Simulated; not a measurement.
**Single-point calculation, with input and output: KFe2Se2 (charge −0.2)**

KFe2Se2 (I4/mmm, 5 atoms in the cell, total charge −0.2), computed with DFT PBE, scalar-relativistic, plane waves, PAW, spin-polarised.

The structure derives from a Materials Project entry. Figures and captions count atoms from 1; the log counts them from 0 in places.

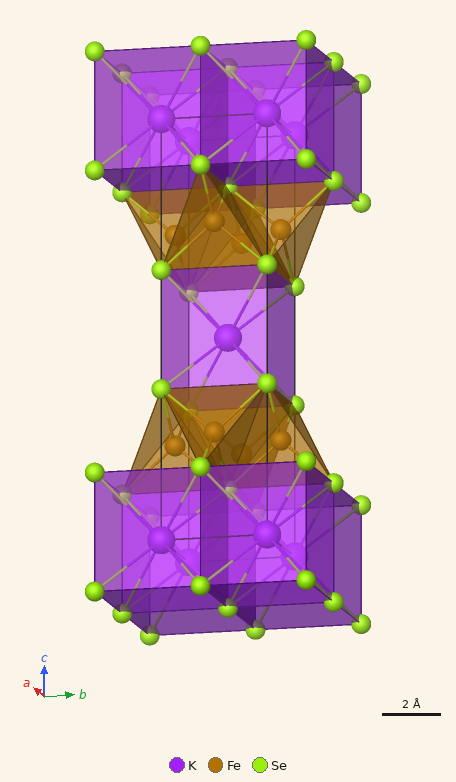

**Figure 1.** The structure as given in the input (polyhedral view of the cell 2 times as large as that of the calculation, set on its symmetry axes, seen at an oblique angle; polyhedra are completed across the faces of the cell).

**Input file**
```yaml
crystal:
  lattice:
    - [0.0, -3.783558, 0.0]
    - [3.783558, 0.0, 0.0]
    - [-1.891779, 1.891779, 7.453237]
  atoms:
    - { symbol: K, position: [0.0, 0.0, 0.0], spin: 0.02 }
    - { symbol: Fe, position: [0.75, 0.25, 0.5], spin: 2.85 }
    - { symbol: Fe, position: [0.25, 0.75, 0.5], spin: 2.85 }
    - { symbol: Se, position: [0.641183, 0.641183, 0.282366], spin: 0.07 }
    - { symbol: Se, position: [0.358817, 0.358817, 0.717634], spin: 0.07 }
magnetization:
  spin_polarized: true
total_charge: -0.2
basis:
  ecutwfc: 420
  fft_grid_basis: typed
kpoints:
  mp_grid: { grid: [8, 8, 8] }
hamiltonian:
  xc: pbe
  pseudopotentials: { kind: paw }
scf:
  occupations: { method: gaussian, width: 0.05 }
output:
  forces: true
  stress: true
  eigenvalues: true
  bader: true
  write_density: true
  volumetric_format: npy
  populations: true
```

Launched with:
```bash
dft run input.yaml --threads 2 --pin off --max-ram 4096MiB --backend cpu --events-out ev --progress --plain --runs-dir out
```

**What the program printed**
```
Engine: dft, aarch64-unknown-linux-gnu
Pseudopotentials: kind: paw
Pseudopotential: K, paw, valence charge 9, recommended cutoff 420 eV (normal), K.paw
Pseudopotential: Fe, paw, valence charge 16, recommended cutoff 420 eV (normal), Fe.paw
Pseudopotential: Se, paw, valence charge 16, recommended cutoff 420 eV (normal), Se.paw
Functional definition: PBE
  parameter kappa = 0.804
  parameter beta = 0.06672455060314922
  exchange = pbe_x(kappa = kappa, mu = beta*pi^2/3)
  correlation = pbe_c(beta = beta)
Crystal: 5 atoms, lattice volume = 106.695 Å³
Basis set: ecut = 420 eV, 2061 PW (Γ), exchange–correlation on 54×54×108 points (8 copies of the dense FFT grid, shifted against one another)
Bands: 48, of which v1, the nominal top of the filled ones, is band 37 counted from 1 (36 counted from 0)
Symmetry: 16 space group operations
Space group: I4/mmm (ITA 139), of the structure as read, at distance tolerance 4.7e-5 Å
Magnetic group: BNS 139.531 (UNI 1191), of the structure as read, at distance tolerance 4.7e-5 Å
k-points: 59 of 512
Non-local potential: K, projectors of the file, l = 0: 3, l = 1: 2, l = 2: 2
Non-local potential: Fe, projectors of the file, l = 0: 3, l = 1: 2, l = 2: 3, l = 3: 1
Non-local potential: Se, projectors of the file, l = 0: 2, l = 1: 2, l = 2: 3, l = 3: 1
PAW form: soft (Blöchl's): semilocal exchange-correlation on the pseudo side does not see the compensation charge
PAW one-centre angular grid: K, 110 points (default); XC on 64 Gauss nodes
PAW one-centre angular grid: Fe, 590 points (default); XC on 64 Gauss nodes
PAW one-centre angular grid: Se, 590 points (default); XC on 64 Gauss nodes
Initial density: superposition of atomic densities (chi_scale 0.1, normalization cell, long waves kept (reshape's long-wave potential 0.11 eV rms))
Starting moments: Σ|m| = 5.86 μB on 5 of 5 sites
Initial wavefunctions: pseudopotential atomic-orbital guess
Functional: x = pbe(κ = 0.804, μ = 0.2195149727645171), c = pbe(β = 0.06672455060314922)
SCF iter   1: F=—  HF=-21436.424418 eV  |F-HF|=—  |Δ(HF+E_count)|=         —  Δρ=4.55e-2 (↑4.55e-2 ↓2.94e-2)  dr2=6.72e0  dr2_m=3.78e-1  M=5.966 μB ∫|m|=6.045 μB  β_m=0.30  ethr=3.10e-3  ⟨swp⟩=7.5  Hψ=21849  notcnv=0  defer=8
Mixer restart at iter 1: flushing history
preconditioner: auto → Kerker (q_TF=auto, 2.562 Å⁻¹)  [metal: Δε(μ)=0.012 eV  Ē_g=9.604 eV  σ=0.050 eV  W_gap=0.14  n_scr=34 (ndim 8)  ℏωp=21.3 eV  f_vac=0.020  D(μ)=1.52/eV (n_scr^D=2)]
spin=Collinear: Kerker preconditioning applied to the charge; magnetization (m = ρ↑ − ρ↓) channel mixes plain (no charge-response kernel on spin).
SCF iter   2: F=—  HF=-21436.951663 eV  |F-HF|=—  |Δ(HF+E_count)|=   5.27e-1  Δρ=2.52e-2 (↑2.52e-2 ↓2.26e-2)  dr2=3.14e0  dr2_m=1.56e-1  M=5.971 μB ∫|m|=6.075 μB  β_m=0.51  ethr=3.10e-3  ⟨swp⟩=2.5  Hψ=8417  notcnv=0  defer=601
SCF iter   3: F=—  HF=-21437.264531 eV  |F-HF|=—  |Δ(HF+E_count)|=   3.13e-1  Δρ=1.13e-2 (↑1.13e-2 ↓8.85e-3)  dr2=6.42e-1  dr2_m=1.49e-2  M=5.984 μB ∫|m|=6.133 μB  β_m=0.54  ethr=3.10e-3  ⟨swp⟩=2.5  Hψ=8669  notcnv=0  defer=601
SCF iter   4: F=—  HF=-21437.316359 eV  |F-HF|=—  |Δ(HF+E_count)|=   5.18e-2  Δρ=4.83e-3 (↑4.83e-3 ↓4.28e-3)  dr2=6.87e-2  dr2_m=3.94e-4  M=6.009 μB ∫|m|=6.197 μB  β_m=0.71  ethr=8.77e-4  ⟨swp⟩=3.1  Hψ=9438  notcnv=0  defer=603
SCF iter   5: F=—  HF=-21437.395883 eV  |F-HF|=—  |Δ(HF+E_count)|=   7.95e-2  Δρ=5.14e-3 (↑2.33e-3 ↓5.14e-3)  dr2=5.61e-2  dr2_m=8.82e-3  M=6.140 μB ∫|m|=6.329 μB  β_m=0.85  ethr=9.38e-5  ⟨swp⟩=2.1  Hψ=7195  notcnv=0  defer=603
SCF iter   6: F=—  HF=-21437.409757 eV  |F-HF|=—  |Δ(HF+E_count)|=   1.39e-2  Δρ=2.89e-3 (↑9.67e-4 ↓2.89e-3)  dr2=3.07e-2  dr2_m=1.91e-3  M=6.180 μB ∫|m|=6.372 μB  β_m=0.93  ethr=7.66e-5  ⟨swp⟩=2.3  Hψ=8256  notcnv=0  defer=603
SCF iter   7: F=—  HF=-21437.405578 eV  |F-HF|=—  |Δ(HF+E_count)|=   4.18e-3  Δρ=1.88e-3 (↑8.61e-4 ↓1.88e-3)  dr2=3.12e-3  dr2_m=1.62e-3  M=6.182 μB ∫|m|=6.375 μB  β_m=0.96  ethr=4.20e-5  ⟨swp⟩=2.0  Hψ=7812  notcnv=0  defer=603
SCF iter   8: F=—  HF=-21437.406278 eV  |F-HF|=—  |Δ(HF+E_count)|=   7.00e-4  Δρ=5.67e-4 (↑5.67e-4 ↓2.29e-4)  dr2=1.42e-3  dr2_m=5.25e-5  M=6.165 μB ∫|m|=6.358 μB  β_m=0.98  ethr=4.26e-6  ⟨swp⟩=2.5  Hψ=9558  notcnv=0  defer=595
SCF iter   9: F=—  HF=-21437.405927 eV  |F-HF|=—  |Δ(HF+E_count)|=   3.51e-4  Δρ=1.19e-4 (↑1.19e-4 ↓9.37e-5)  dr2=1.18e-4  dr2_m=5.17e-6  M=6.157 μB ∫|m|=6.350 μB  β_m=0.99  ethr=1.94e-6  ⟨swp⟩=2.3  Hψ=7746  notcnv=0  defer=596
SCF iter  10: F=—  HF=-21437.405908 eV  |F-HF|=—  |Δ(HF+E_count)|=   1.93e-5  Δρ=1.42e-4 (↑3.85e-5 ↓1.42e-4)  dr2=3.75e-5  dr2_m=6.49e-6  M=6.157 μB ∫|m|=6.349 μB  β_m=1.00  ethr=1.61e-7  ⟨swp⟩=2.0  Hψ=7583  notcnv=0  defer=597
SCF iter  11: F=—  HF=-21437.405903 eV  |F-HF|=—  |Δ(HF+E_count)|=   4.44e-6  Δρ=5.32e-5 (↑2.38e-5 ↓5.32e-5)  dr2=8.65e-6  dr2_m=2.57e-7  M=6.157 μB ∫|m|=6.349 μB  β_m=1.00  ethr=5.12e-8  ⟨swp⟩=1.8  Hψ=6123  notcnv=0  defer=597
SCF iter  12: F=—  HF=-21437.405903 eV  |F-HF|=—  |Δ(HF+E_count)|=   2.49e-7  Δρ=1.21e-5 (↑1.21e-5 ↓1.18e-5)  dr2=3.14e-7  dr2_m=1.12e-7  M=6.157 μB ∫|m|=6.349 μB  β_m=0.97  ethr=1.18e-8  ⟨swp⟩=2.0  Hψ=6466  notcnv=0  defer=597
SCF iter  13: F=—  HF=-21437.405903 eV  |F-HF|=—  |Δ(HF+E_count)|=   3.07e-8  Δρ=3.86e-6 (↑1.78e-6 ↓3.86e-6)  dr2=3.85e-8  dr2_m=3.13e-9  M=6.157 μB ∫|m|=6.349 μB  β_m=0.98  ethr=4.29e-10  ⟨swp⟩=2.0  Hψ=8997  notcnv=0  defer=597
SCF iter  14: F=-21437.405903 eV  HF=-21437.405903 eV  |F-HF|=3.75e-10  |Δ(HF+E_count)|=   1.71e-8  Δρ=1.23e-6 (↑1.23e-6 ↓8.02e-7)  dr2=2.96e-9  dr2_m=4.98e-10  M=6.157 μB ∫|m|=6.349 μB  ethr=5.26e-11  ⟨swp⟩=8.7  Hψ=23964  notcnv=0
SCF 1 converged in 14 iterations: F = -21437.405903 eV  dr2 = 2.96e-9
  greatest PAW one-centre occupation: 1.004 electrons in one spin orbital (limit 2), on the Fe atom at site 2 (counted from 0), in its partial waves of l = 1
```

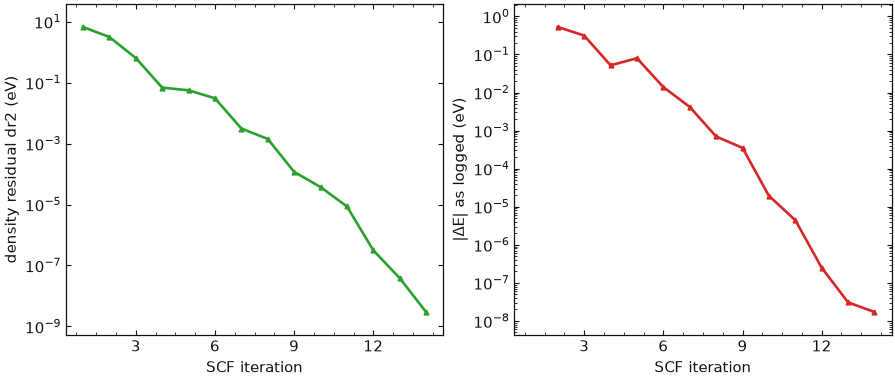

**Figure 2.** Convergence of the self-consistent field: density residual dr2 and size of the energy change against the SCF iteration. The residual falls at every step.

```
SCF converged after 14 iterations
Magnetization: 6.1566 μB (39.6783 up, 33.5217 down)
Absolute magnetization: 6.3404 μB (∫|ρ↑−ρ↓|, with the PAW one-centre terms)
Spin contamination: 0.1174 ħ² per cell (⟨S²⟩ above its minimum at these occupations)
Per-site moments (μB) at R_I (Å): [(0.026385410081851367, 1.4041215952901962), (2.8559652916540306, 1.02794173285859), (2.8559652916540297, 1.02794173285859), (0.07995849656547445, 1.02794173285859), (0.07995849656547434, 1.02794173285859)]
Free energy (F): -21437.405903 eV
Harris-Foulkes:  -21437.405903 eV  (|F-HF|=3.75e-10)
Internal energy: -21437.402473 eV  (E = F + TS)
E sigma→0 (E₀):  -21437.404188 eV
Entropy (-TS):   -0.003430 eV (-0.686 meV/atom)
Fermi energy:    9.772104 eV
--- Per-component energies (eV) ---
  E_band       = -1497.702771
  E_kinetic    = 1189.961522
  E_local      = -13845.585993  (includes V_loc(G=0)·N_el)
  E_nonlocal   = -727.162174
  E_hartree    = 6374.745139
  E_xc         = -578.677724
  E_vxc        = -663.963946  (∫ρ·V_xc dr)
  E_paw        = -7344.943010  (= ΣΔE_a)
  E_vpaw       = -200.444538  (= ΣTr[D̂ρ^β])
  E_aug_tail   = 0.000688  (compensation charges beyond the density's cutoff)
  E_ewald      = -6505.740921
  E_smearing   = -0.003430  (= −TS)
  E_closure    = 0.000000  (closes the sum)
  E_deformation_potential = -3.210949  (in the stress; not in F)
  Σ components = -21437.405903   (vs F -21437.405903, Δ=0.00e0)
--- Forces (eV/Å), atoms counted from 1 ---
  atom   1  K     -0.00000000     0.00000000     0.00000000
  atom   2  Fe     0.00000000    -0.00000000     0.00000000
  atom   3  Fe     0.00000000     0.00000000     0.00000000
  atom   4  Se     0.00000000    -0.00000000    -0.25188610
  atom   5  Se     0.00000000    -0.00000000     0.25188610
  max |Σ_I F_I| component: 4.34e-19 eV/Å
--- Stress (GPa, compression-positive) ---
       -1.026555       0.000000       0.000000
        0.000000      -1.026555       0.000000
        0.000000       0.000000      -0.509497
  P = ⅓ Tr σ = -0.8542 GPa (-8.542 kbar)
--- Band table (eV; the first three rows and the last of 118) ---
  k-point 0 ↑: bands = ["-78.6880", "-78.6650", "-44.8025", "-44.8025", "-44.7565", "-44.7331", "-44.6966", "-44.6966", "-38.1183", "-38.1176", "-38.1157", "-38.1157", "-38.1154", "-38.1154", "-38.1122", "-38.1122", "-38.1082", "-38.1082", "-21.3226", "-4.9861", "-4.7309", "-4.7309", "-4.3704", "-3.5300", "3.6570", "4.8044", "5.4400", "5.4400", "6.2756", "6.6665", "6.6665", "7.2382", "7.7050", "8.1528", "8.4788", "8.4788", "8.7896", "9.1230", "10.1288", "10.1288", "10.8220", "13.0950", "13.5395", "13.8597", "14.9938", "15.6557", "15.6557", "16.7314"]
  k-point 1 ↑: bands = ["-78.6880", "-78.6650", "-44.8025", "-44.8025", "-44.7565", "-44.7331", "-44.6966", "-44.6966", "-38.1183", "-38.1176", "-38.1157", "-38.1157", "-38.1154", "-38.1154", "-38.1122", "-38.1122", "-38.1082", "-38.1082", "-21.3226", "-5.0032", "-4.7309", "-4.7309", "-4.3293", "-3.5574", "3.7009", "4.7717", "5.4384", "5.4384", "6.2757", "6.6683", "6.6683", "7.2590", "7.7038", "8.1529", "8.4817", "8.4817", "8.6285", "9.1230", "10.1250", "10.1250", "11.0215", "13.1153", "13.4320", "13.9420", "15.0031", "15.6837", "15.6837", "16.6460"]
  k-point 2 ↑: bands = ["-78.6880", "-78.6650", "-44.8025", "-44.8025", "-44.7565", "-44.7331", "-44.6966", "-44.6966", "-38.1183", "-38.1176", "-38.1157", "-38.1157", "-38.1154", "-38.1154", "-38.1122", "-38.1122", "-38.1082", "-38.1082", "-21.3225", "-5.0393", "-4.7308", "-4.7308", "-4.2241", "-3.6347", "3.8221", "4.6776", "5.4348", "5.4348", "6.2757", "6.6726", "6.6726", "7.3245", "7.7011", "8.1529", "8.2896", "8.4888", "8.4888", "9.1231", "10.1156", "10.1156", "11.4722", "13.1658", "13.2334", "14.0203", "15.0299", "15.7604", "15.7604", "16.4437"]
  k-point 58 ↓: bands = ["-75.3983", "-75.3983", "-41.6124", "-41.6124", "-41.5672", "-41.5672", "-41.4621", "-41.4621", "-38.1001", "-38.1001", "-38.0988", "-38.0988", "-38.0950", "-38.0950", "-38.0945", "-38.0945", "-38.0932", "-38.0932", "-21.2649", "-4.9617", "-4.9617", "-4.7077", "-3.2321", "-3.1744", "4.6196", "4.6196", "5.9023", "5.9958", "5.9958", "6.5416", "8.7579", "8.7579", "8.7700", "8.8537", "10.5899", "10.5899", "10.9218", "10.9218", "11.5610", "11.5610", "13.3199", "13.9065", "14.5249", "14.5249", "15.6778", "15.7395", "15.7395", "16.9012"]
--- Löwdin populations: 5 sites ---
  site symbol       q [e]    m [muB]
     0      K      8.3035     0.0216
     1     Fe     15.4342     2.8801
     2     Fe     15.4342     2.8801
     3     Se     16.7053     0.2339
     4     Se     16.7053     0.2339
  spilling = 0.008435 (of n_electrons = 73.200000)
--- Bader charges: 5 sites ---
  site symbol  charge [e]  shift [e]    m [muB]
     0      K      0.7690     0.0000     0.0361
     1     Fe      0.5049     0.0035     2.8955
     2     Fe      0.5049     0.0035     2.8955
     3     Se     -0.9894     0.0035     0.1648
     4     Se     -0.9894     0.0035     0.1648
  estimated error of the sums over rays = 3.3e-4 e
```

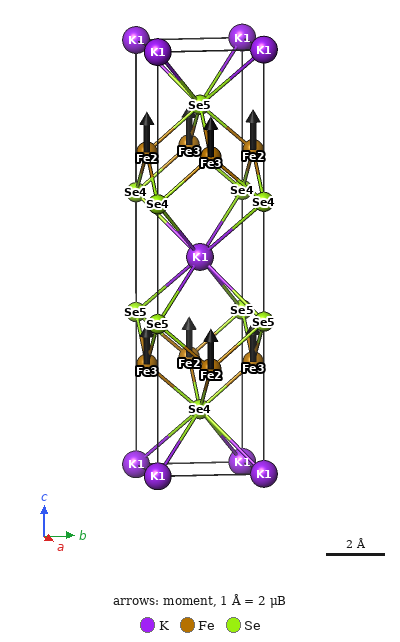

**Figure 3.** Magnetic moments of the sites as black arrows (ball-and-stick view of the cell 2 times as large as that of the calculation, set on its symmetry axes, seen slightly off an axis; atoms are numbered from 1 in the order of the input); small moments hardly show. The run is collinear, so the axis drawn is arbitrary. Site moments: Fe2, Fe3 (2.86 μB); Se4, Se5 (0.08 μB). They are counted near the atoms and needn't add up to the moment of the cell.

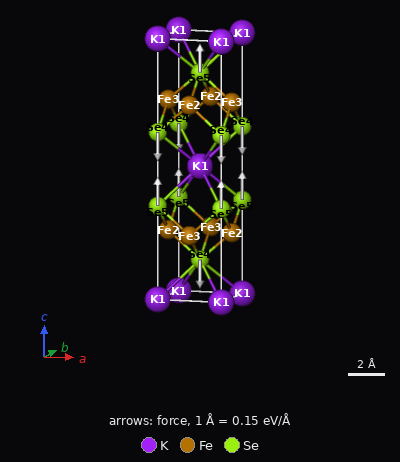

**Figure 4.** Forces on the atoms as white arrows (ball-and-stick view of the cell 2 times as large as that of the calculation, set on its symmetry axes, seen slightly off an axis; atoms are numbered from 1 in the order of the input). The largest act on Se4, Se5 (0.25 eV/Å). The geometry is not a stationary point of this energy.

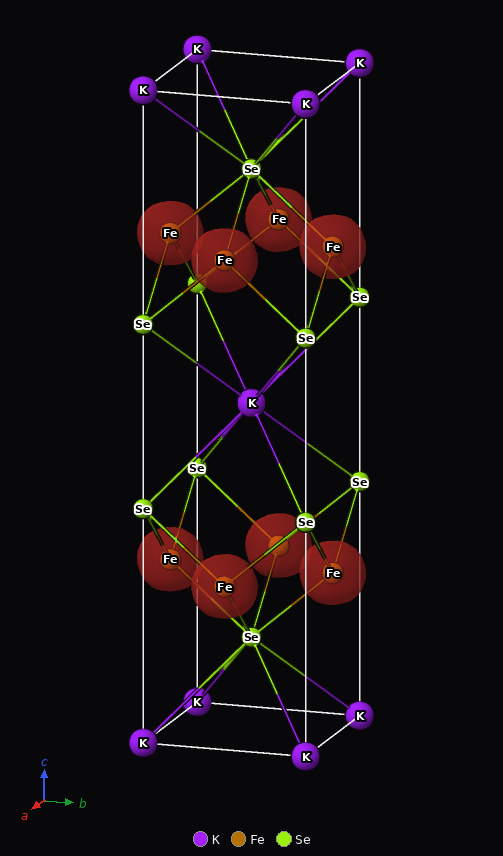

**Figure 5.** Isosurface of the spin density (up minus down) at +0.4 e/Å³ (red), seen slightly off an axis. Sticks mark near contacts. The outline is the cell set on symmetry axes. The cell of the calculation (5 atoms) carries 6.2 μB net. The fields are those of the smooth PAW valence density.

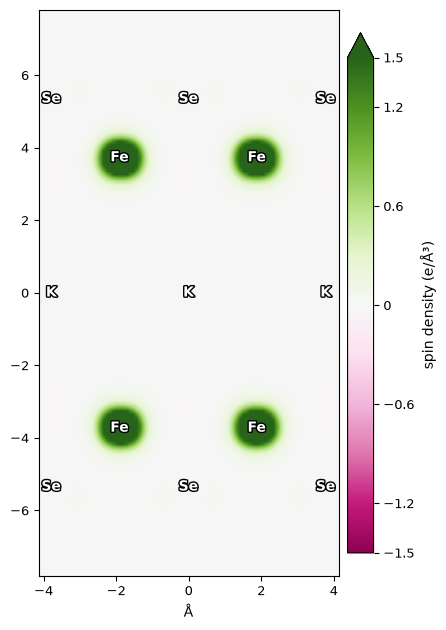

**Figure 6.** Spin density on the (100) plane of the conventional cell. The section cuts through K, Fe and Se sites. The cell of the calculation (5 atoms) carries 6.2 μB net.

**Key numbers**

| quantity | value |
| --- | --- |
| outcome | converged |
| space group (tolerance 0.01 Å) | I4/mmm (139) |
| electrons treated | 73.200 |
| free energy | −21437.4059 eV |
| Fermi energy | 9.772 eV |
| gap on the k-point mesh | none (metallic) |
| net moment of the cell | 6.16 μB |
| integrated absolute moment | 6.34 μB |
| pressure | −0.85 GPa |
| largest force (length of the vector) | 0.252 eV/Å |
| hardware | 2 threads of Arm Neoverse N1, 98 GiB of memory available, shared host |
| wall time | 87 s (CPU time 2.8 min) |
| peak memory | 0.69 GiB |
